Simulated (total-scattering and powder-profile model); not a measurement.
# From distances to a structure

The pair distribution function below belongs to a cubic compound of zinc and selenium in the ratio 1 : 1. It was computed for neutrons, with data up to Q = 25 Å⁻¹. What is the structure, and how long is the edge of its cell?

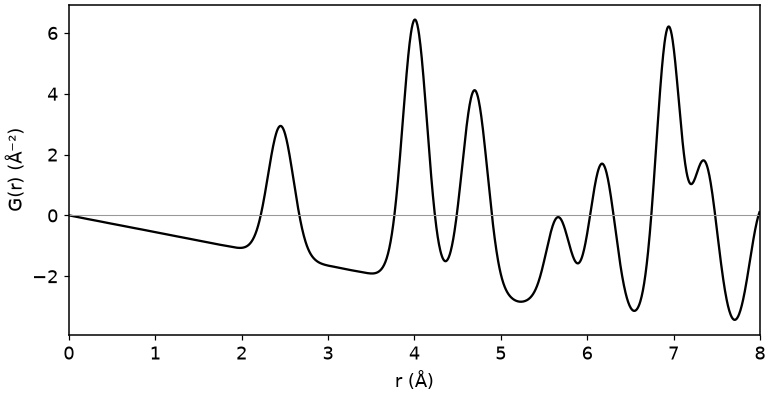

**Solution.** The first three peaks stand at 2.45 Å, 4.01 Å and 4.70 Å, in the ratio 1 : 1.64 : 1.92. For a compound AB the common cubic types give 1 : √2 : √3 (rock salt), 1 : 1.63 : 1.91 (zinc blende) and 1 : 1.15 : 1.63 (caesium chloride), so this is zinc blende. The edge is a = 4r₁/√3 = 5.66 Å; the structure of ZnSe used for the curve has 5.668 Å.
